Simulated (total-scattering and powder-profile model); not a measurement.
# MnHg: how vibrations blur the distances

MnHg in the cubic space group Pm3̄m, with a = 3.315 Å. G(r) was computed for X-rays from the same positions with three strengths of thermal motion, and cut at Q = 18 Å⁻¹, which leaves small ripples.

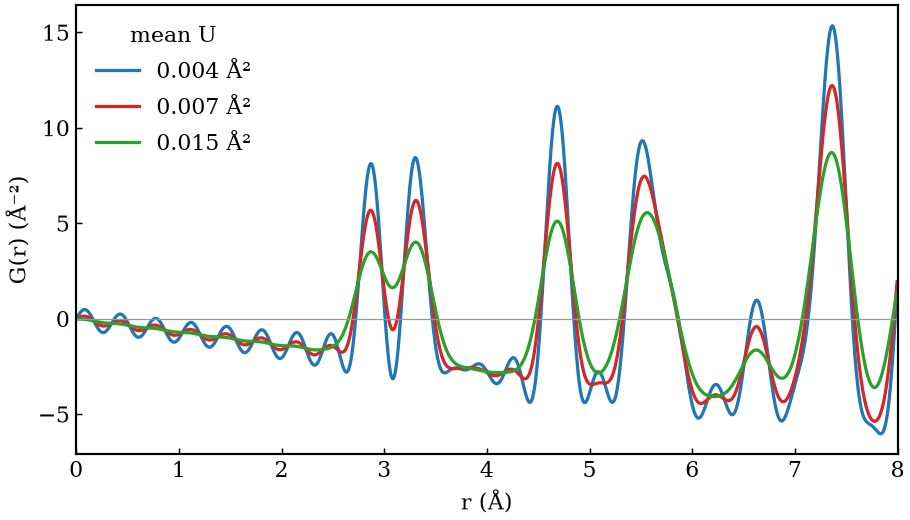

The highest peak shown, at 7.36 Å, sinks from 15.3 to 8.7 Å⁻² as the mean square displacement of the atoms (along one direction) goes from 0.004 to 0.015 Å². A pair's distance spreads by the displacements of both atoms, so its peak has the variance Uᵢ + Uⱼ; the number of pairs, and with it the area, stays. The model lets near neighbours move partly together, which keeps the first peaks sharper than the far ones.
